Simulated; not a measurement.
## Run report: Ni, single-point calculation

The run: single-point calculation of Ni (Im-3m, 1 atom in the cell). Method and program: DFT r2SCAN, scalar-relativistic, plane waves, PAW, spin-polarised.

The structure derives from a Materials Project entry. Figures and captions count atoms from 1; the log counts them from 0 in places.

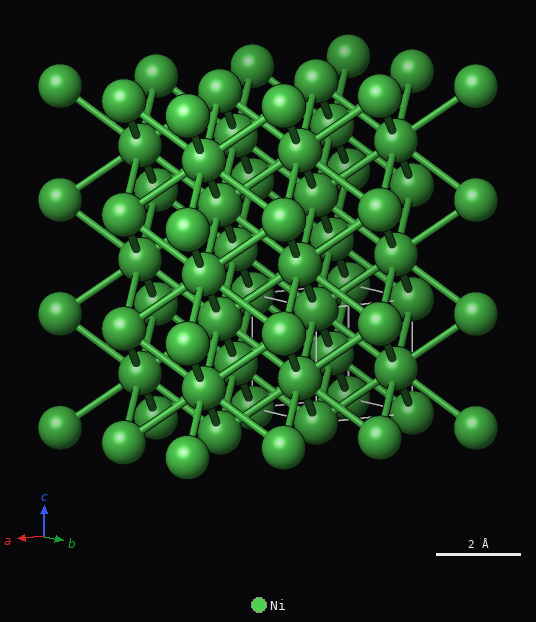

**Figure 1.** The structure (ball-and-stick view of the cell 2 times as large as that of the calculation, set on its symmetry axes, repeated 3 × 2 × 3, seen at an oblique angle). An atom can appear more than once, as a periodic image. Near neighbours in the periodic cell (some may lie outside the picture): Ni has 8 Ni at 2.40 Å.

**Input**
```yaml
crystal:
  lattice:
    - [-1.383038118, 1.383038118, 1.383038118]
    - [1.383038118, -1.383038118, 1.383038118]
    - [1.383038118, 1.383038118, -1.383038118]
  atoms:
    - { symbol: Ni, position: [0.0, 0.0, 0.0], spin: 0.76 }
basis:
  ecutwfc: 500
kpoints:
  mp_grid: { grid: [30, 30, 30] }
hamiltonian:
  xc: r2scan
scf:
  occupations: { method: gaussian, width: 0.15 }
output:
  forces: true
  stress: true
  eigenvalues: true
  populations: true
  write_density: true
  write_potential: true
  elf: true
  volumetric_format: npy
magnetization:
  spin_polarized: true
```

Run on 1 thread of Intel Xeon @ 2.50GHz (Skylake/Cascade Lake), 189 GiB of memory available, shared host.

Command:
```bash
dft run input.yaml --threads 1 --pin off --max-ram 2560MiB --backend cpu --events-out ev --progress --plain --runs-dir out
```

**What the program printed**
```
Engine: dft, x86_64-unknown-linux-gnu
Pseudopotentials: kind: paw
Pseudopotential: Ni, paw, valence charge 18, recommended cutoff 500 eV (meta_gga), Ni.paw
Functional definition: r2SCAN
  parameter k0 = 0.174
  parameter k1 = 0.065
  parameter a1 = 4.9479
  exchange = r2scan_x(k0 = k0, k1 = k1, a1 = a1)
  correlation = r2scan_c
Crystal: 1 atoms, lattice volume = 10.582 Å³
Basis set: ecut = 500 eV, 249 PW (Γ), exchange–correlation on 72×72×72 points (64 copies of the dense FFT grid, shifted against one another)
Bands: 14, of which v1, the nominal top of the filled ones, is band 9 counted from 1 (8 counted from 0)
Symmetry: 48 space group operations
Space group: Im-3m (ITA 229), of the structure as read, at distance tolerance 2.2e-5 Å
Magnetic group: BNS 229.140 (UNI 1642), of the structure as read, at distance tolerance 2.2e-5 Å
k-points: 752 of 27000
Non-local potential: Ni, projectors of the file, l = 0: 3, l = 1: 2, l = 2: 3, l = 3: 1
PAW form: soft (Blöchl's): semilocal exchange-correlation on the pseudo side does not see the compensation charge
PAW frozen core: Ni, regenerated for the run's functional (the file was generated under x = pbe(κ = 0.804, μ = 0.2195149727645171), c = pbe(β = 0.06672455060314922))
PAW one-centre angular grid: Ni, 590 points (default); XC on 160 Gauss nodes
Initial density: superposition of atomic densities (chi_scale 0.1, normalization cell)
Starting moments: Σ|m| = 0.76 μB on 1 of 1 site
Initial wavefunctions: pseudopotential atomic-orbital guess
Functional: x = r2scan, c = r2scan; τ floored in thin density (d = 2e-4 eV/Å³)
iter 1 solved again at ethr=1.91e-3 eV; its pass at ethr=3.10e-3 eV (dr2=3.45e-1 eV) is discarded
SCF iter   1: F=—  HF=-5844.203671 eV  |F-HF|=—  |Δ(HF+E_count)|=         —  Δρ=5.36e-2 (↑1.23e-2 ↓5.36e-2)  dr2=1.87e-1  dr2_τ=4.91e-3  dr2_m=8.32e-2  M=0.790 μB ∫|m|=0.843 μB  β_m=1.00  ethr=1.91e-3  ⟨swp⟩=3.6  Hψ=163417  notcnv=0
Mixer restart at iter 1: flushing history
preconditioner: auto → none  [metal: Δε(μ)=0.001 eV  Ē_g=17.402 eV  σ=0.150 eV  W_gap=0.00  n_scr=0 (ndim 8)  ℏωp=36.1 eV  f_vac=0.000  D(μ)=2.35/eV (n_scr^D=42)]
SCF iter   2: F=—  HF=-5844.166272 eV  |F-HF|=—  |Δ(HF+E_count)|=         —  Δρ=2.18e-2 (↑2.18e-2 ↓1.61e-2)  dr2=5.75e-2  dr2_τ=4.18e-4  dr2_m=1.90e-3  M=0.774 μB ∫|m|=0.873 μB  β_m=1.00  ethr=1.04e-3  ⟨swp⟩=4.0  Hψ=51102  notcnv=0  defer=175
Mixer restart at iter 2: flushing history
SCF iter   3: F=—  HF=-5844.575466 eV  |F-HF|=—  |Δ(HF+E_count)|=   4.09e-1  Δρ=1.22e-2 (↑8.27e-3 ↓1.22e-2)  dr2=1.61e-2  dr2_τ=2.26e-4  dr2_m=5.53e-4  M=0.752 μB ∫|m|=0.869 μB  β_m=1.00  ethr=3.19e-4  ⟨swp⟩=2.8  Hψ=46819  notcnv=0  defer=832  κ⁻¹=1.0e0(r=1)
SCF iter   4: F=—  HF=-5844.961074 eV  |F-HF|=—  |Δ(HF+E_count)|=   3.86e-1  Δρ=1.52e-2 (↑6.11e-3 ↓1.52e-2)  dr2=2.49e-2  dr2_τ=7.28e-5  dr2_m=2.31e-3  M=0.706 μB ∫|m|=0.838 μB  β_m=1.00  ethr=8.94e-5  ⟨swp⟩=2.2  Hψ=43251  notcnv=0  defer=856  κ⁻¹=1.9e-1(r=2)
SCF iter   5: F=—  HF=-5844.731649 eV  |F-HF|=—  |Δ(HF+E_count)|=   2.29e-1  Δρ=1.89e-2 (↑9.09e-3 ↓1.89e-2)  dr2=3.99e-2  dr2_τ=1.08e-4  dr2_m=2.72e-3  M=0.736 μB ∫|m|=0.862 μB  β_m=1.00  ethr=8.94e-5  ⟨swp⟩=2.2  Hψ=40089  notcnv=0  defer=851  κ⁻¹=2.0e-2(r=3)
SCF iter   6: F=—  HF=-5845.121668 eV  |F-HF|=—  |Δ(HF+E_count)|=   3.90e-1  Δρ=7.82e-3 (↑4.70e-3 ↓7.82e-3)  dr2=9.20e-3  dr2_τ=1.91e-5  dr2_m=2.77e-4  M=0.666 μB ∫|m|=0.798 μB  β_m=1.00  ethr=8.94e-5  ⟨swp⟩=2.2  Hψ=42832  notcnv=0  defer=866  κ⁻¹=4.2e-4(r=4)
SCF iter   7: F=—  HF=-5845.172408 eV  |F-HF|=—  |Δ(HF+E_count)|=   5.07e-2  Δρ=1.62e-3 (↑9.41e-4 ↓1.62e-3)  dr2=3.84e-4  dr2_τ=1.19e-6  dr2_m=2.17e-5  M=0.639 μB ∫|m|=0.769 μB  β_m=1.00  ethr=5.11e-5  ⟨swp⟩=2.4  Hψ=42904  notcnv=0  defer=914  κ⁻¹=1.8e-4(r=5)
SCF iter   8: F=—  HF=-5845.175603 eV  |F-HF|=—  |Δ(HF+E_count)|=   3.19e-3  Δρ=7.45e-4 (↑1.60e-4 ↓7.45e-4)  dr2=4.48e-5  dr2_τ=7.13e-8  dr2_m=1.01e-5  M=0.634 μB ∫|m|=0.762 μB  β_m=1.00  ethr=2.13e-6  ⟨swp⟩=2.1  Hψ=34791  notcnv=0  defer=918  κ⁻¹=4.3e-5(r=6)
SCF iter   9: F=—  HF=-5845.176280 eV  |F-HF|=—  |Δ(HF+E_count)|=   6.78e-4  Δρ=2.35e-4 (↑1.06e-4 ↓2.35e-4)  dr2=6.70e-6  dr2_τ=2.00e-8  dr2_m=4.93e-7  M=0.632 μB ∫|m|=0.759 μB  β_m=1.00  ethr=2.49e-7  ⟨swp⟩=2.5  Hψ=33194  notcnv=0  defer=920  κ⁻¹=7.4e-6(r=7)
SCF iter  10: F=—  HF=-5845.176364 eV  |F-HF|=—  |Δ(HF+E_count)|=   8.40e-5  Δρ=3.42e-4 (↑7.28e-5 ↓3.42e-4)  dr2=9.49e-6  dr2_τ=1.53e-8  dr2_m=2.26e-6  M=0.631 μB ∫|m|=0.758 μB  β_m=1.00  ethr=3.72e-8  ⟨swp⟩=2.1  Hψ=28776  notcnv=0  defer=920  κ⁻¹=3.5e-7(r=8)
SCF iter  11: F=—  HF=-5845.176566 eV  |F-HF|=—  |Δ(HF+E_count)|=   2.01e-4  Δρ=1.50e-4 (↑7.19e-5 ↓1.50e-4)  dr2=3.02e-6  dr2_τ=2.17e-9  dr2_m=1.81e-7  M=0.630 μB ∫|m|=0.756 μB  β_m=1.00  ethr=3.72e-8  ⟨swp⟩=2.0  Hψ=34754  notcnv=0  defer=921  κ⁻¹=3.2e-7(r=8)
SCF iter  12: F=—  HF=-5845.176608 eV  |F-HF|=—  |Δ(HF+E_count)|=   4.26e-5  Δρ=3.86e-5 (↑3.86e-5 ↓2.93e-5)  dr2=6.80e-8  dr2_τ=6.67e-10  dr2_m=6.76e-8  M=0.628 μB ∫|m|=0.755 μB  β_m=1.00  ethr=1.68e-8  ⟨swp⟩=2.0  Hψ=34839  notcnv=0  defer=922  κ⁻¹=1.4e-7(r=8)
SCF iter  13: F=—  HF=-5845.176606 eV  |F-HF|=—  |Δ(HF+E_count)|=   2.16e-6  Δρ=4.87e-5 (↑2.58e-5 ↓4.87e-5)  dr2=3.34e-8  dr2_τ=6.61e-10  dr2_m=1.25e-7  M=0.628 μB ∫|m|=0.755 μB  β_m=1.00  ethr=3.78e-10  ⟨swp⟩=2.4  Hψ=36480  notcnv=0  defer=923  κ⁻¹=6.8e-8(r=8)
SCF iter  14: F=—  HF=-5845.176609 eV  |F-HF|=—  |Δ(HF+E_count)|=   2.73e-6  Δρ=6.83e-6 (↑1.40e-6 ↓6.83e-6)  dr2=1.24e-9  dr2_τ=1.19e-11  dr2_m=1.26e-9  M=0.628 μB ∫|m|=0.755 μB  β_m=1.00  ethr=1.85e-10  ⟨swp⟩=2.8  Hψ=39140  notcnv=0  defer=923  κ⁻¹=1.2e-8(r=8)
SCF iter  15: F=-5845.176609 eV  HF=-5845.176609 eV  |F-HF|=2.95e-9  |Δ(HF+E_count)|=   9.23e-9  Δρ=3.08e-6 (↑3.08e-6 ↓3.00e-6)  dr2=2.12e-9  dr2_τ=2.41e-12  dr2_m=8.92e-12  M=0.628 μB ∫|m|=0.755 μB  ethr=6.86e-12  ⟨swp⟩=8.6  Hψ=129836  notcnv=0
SCF 1 converged in 15 iterations: F = -5845.176609 eV  dr2 = 2.12e-9
  greatest PAW one-centre occupation: 1.001 electrons in one spin orbital (limit 2), on the Ni atom at site 0 (counted from 0), in its partial waves of l = 1
```

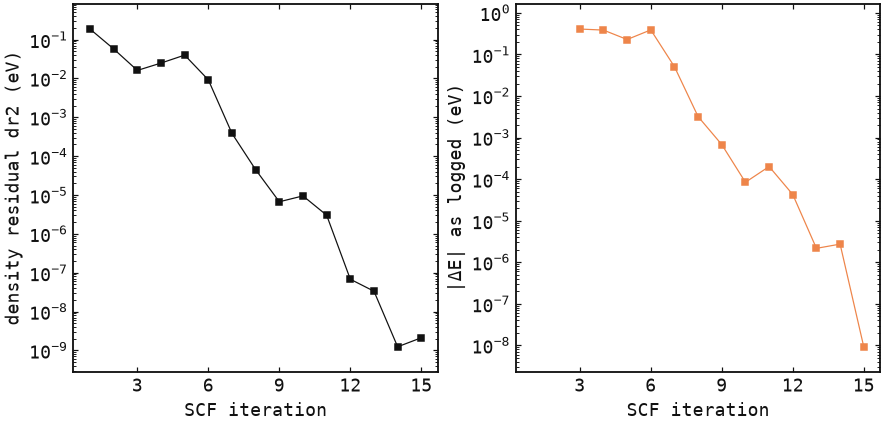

**Figure 2.** Convergence of the self-consistent field: density residual dr2 and size of the energy change against the SCF iteration. The residual falls almost steadily, with no more than small rises.

```
this state was not tested for a lower state beside it, because the mixer in use, unlike msr1, does not test its closes by its own steps (another_mixer; see scf.mixing.algorithm and scf.lower_state_search)
SCF converged after 15 iterations
Magnetization: 0.6285 μB (9.3142 up, 8.6858 down)
Absolute magnetization: 0.7558 μB (∫|ρ↑−ρ↓|, with the PAW one-centre terms)
Spin contamination: 0.0148 ħ² per cell (⟨S²⟩ above its minimum at these occupations)
Per-site moments (μB) at R_I (Å): [(0.6843345107388968, 0.9881405692869315)]
Free energy (F): -5845.176609 eV
Harris-Foulkes:  -5845.176609 eV  (|F-HF|=2.95e-9)
Internal energy: -5845.164281 eV  (E = F + TS)
E sigma→0 (E₀):  -5845.170445 eV
Entropy (-TS):   -0.012328 eV (-12.328 meV/atom)
Fermi energy:    18.528784 eV
--- Per-component energies (eV) ---
  E_band       = -298.248860
  E_kinetic    = 282.637761
  E_local      = -3400.211034  (includes V_loc(G=0)·N_el)
  E_nonlocal   = 641.628157
  E_hartree    = 1424.121867
  E_xc         = -78.762613
  E_vxc        = -116.912415  (∫ρ·V_xc dr)
  E_paw        = -1645.167672  (= ΣΔE_a)
  E_vpaw       = -562.296143  (= ΣTr[D̂ρ^β])
  E_aug_tail   = 0.000243  (compensation charges beyond the density's cutoff)
  E_vtau       = 8.657312  (kinetic-family band-sum trace: ∫τ·v_τ [+ j·A + Jᵃ·Aᵃ] dr)
  E_ewald      = -3069.110920
  E_core_change = -0.300069  (= ΣΔE_core)
  E_smearing   = -0.012328  (= −TS)
  E_closure    = -0.000000  (closes the sum)
  Σ components = -5845.176609   (vs F -5845.176609, Δ=0.00e0)
--- Forces (eV/Å), atoms counted from 1 ---
  atom   1  Ni    -0.00000000    -0.00000000    -0.00000000
  max |Σ_I F_I| component: 7.50e-32 eV/Å
--- Stress (GPa, compression-positive) ---
       -0.064794      -0.000000       0.000000
       -0.000000      -0.064794       0.000000
       -0.000000       0.000000      -0.064794
  P = ⅓ Tr σ = -0.0648 GPa (-0.648 kbar)
--- Band table (eV; the first three rows and the last of 1504) ---
  k-point 0 ↑: bands = ["-88.8410", "-47.6044", "-47.6044", "-47.6044", "9.0075", "15.7911", "15.7911", "15.7911", "17.3589", "17.3589", "46.0191", "46.0191", "46.0191", "51.1432"]
  k-point 1 ↑: bands = ["-88.8405", "-47.6072", "-47.6054", "-47.6044", "9.0565", "15.7800", "15.7907", "15.8134", "17.3471", "17.3598", "45.5854", "45.9342", "45.9456", "50.7157"]
  k-point 2 ↑: bands = ["-88.8392", "-47.6155", "-47.6082", "-47.6044", "9.2025", "15.7469", "15.7884", "15.8793", "17.3138", "17.3624", "44.4700", "45.6512", "45.7454", "50.1488"]
  k-point 751 ↓: bands = ["-87.6337", "-46.6831", "-46.6831", "-46.6831", "14.2069", "14.2069", "19.2358", "19.2358", "19.2358", "28.8125", "28.8125", "28.8125", "34.8070", "34.8070"]
--- Löwdin populations: 1 site ---
  site symbol       q [e]    m [muB]
     0     Ni     17.7802     0.6692
  spilling = 0.012212 (of n_electrons = 18.000000)
```

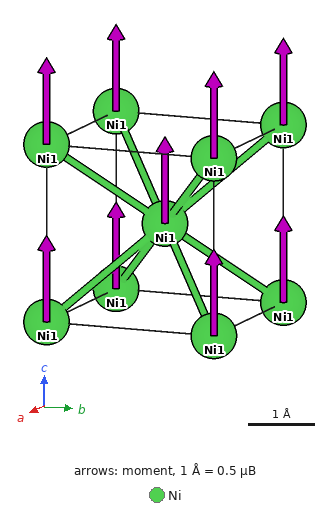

**Figure 3.** Magnetic moments of the sites as pink arrows (ball-and-stick view of the cell 2 times as large as that of the calculation, set on its symmetry axes, seen slightly off an axis; atoms are numbered from 1 in the order of the input); small moments hardly show. The run is collinear, so the axis drawn is arbitrary. Site moments: Ni1 (0.68 μB). They are counted near the atoms and needn't add up to the moment of the cell.

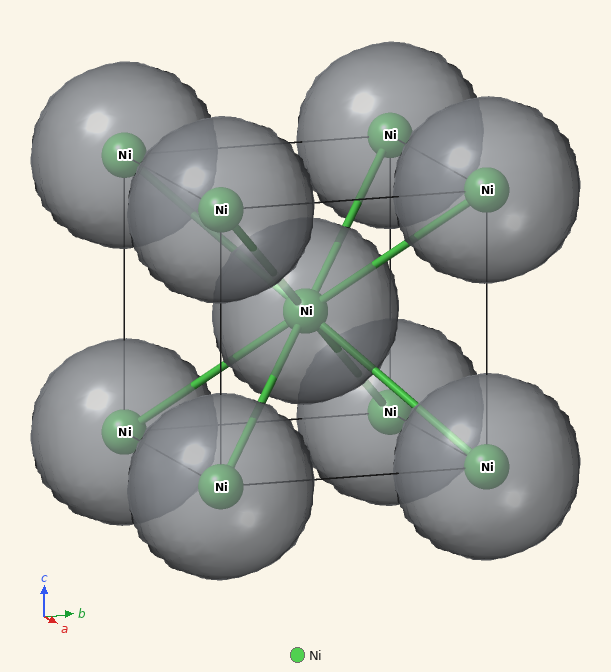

**Figure 4.** Isosurface of the valence pseudo-density at 0.6 e/Å³ (grey), seen slightly off an axis. Sticks mark near contacts. The outline is the cell set on symmetry axes. At this value the density breaks into separate islands; it holds about 85 % of the electrons treated as valence (semicore included). It is pinched off along the Ni–Ni (2.40 Å) contacts. On the grid the lowest density along these lines, outside the cores, is 0.36 e/Å³ (Ni–Ni, 2.40 Å). The fields are those of the smooth PAW valence density.

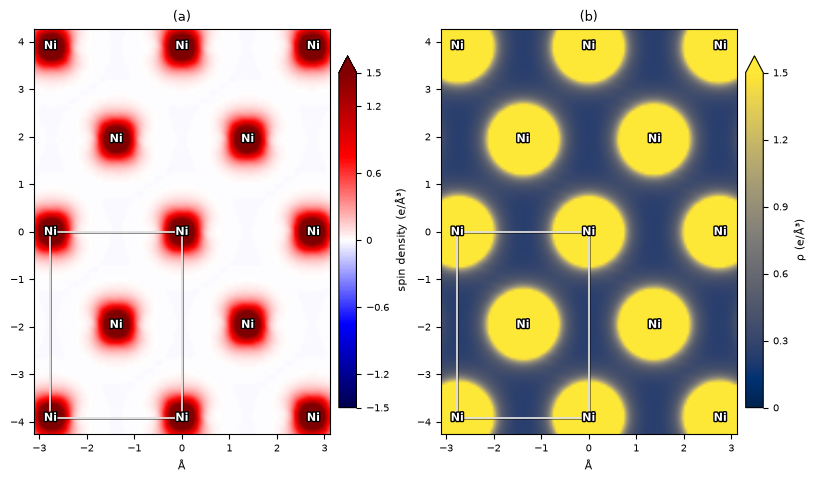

**Figure 5.** (a) spin density; (b) valence pseudo-density on the (11̄0) plane of the conventional cell. Ni–Ni (2.40 Å): ρ at the midpoint is about 0.36 e/Å³. Away from the nuclei the density in this plane falls to 0.24 e/Å³ at its lowest. The cell of the calculation (1 atoms) carries 0.6 μB net.

**Summary**

```json
{"quantity": "outcome", "value": "converged"}
{"quantity": "space group (tolerance 0.01 Å)", "value": "Im-3m (229)"}
{"quantity": "electrons treated", "value": "18"}
{"quantity": "free energy", "value": "−5845.1766 eV"}
{"quantity": "Fermi energy", "value": "18.529 eV"}
{"quantity": "gap on the k-point mesh", "value": "none (metallic)"}
{"quantity": "net moment of the cell", "value": "0.63 μB"}
{"quantity": "integrated absolute moment", "value": "0.76 μB"}
{"quantity": "pressure", "value": "−0.06 GPa"}
{"quantity": "largest force (length of the vector)", "value": "under 0.001 eV/Å"}
{"quantity": "wall time", "value": "2.3 min"}
{"quantity": "peak memory", "value": "0.57 GiB"}
```

The electronic state found may not be the lowest one. The program warns: the state was not tested for a lower one.
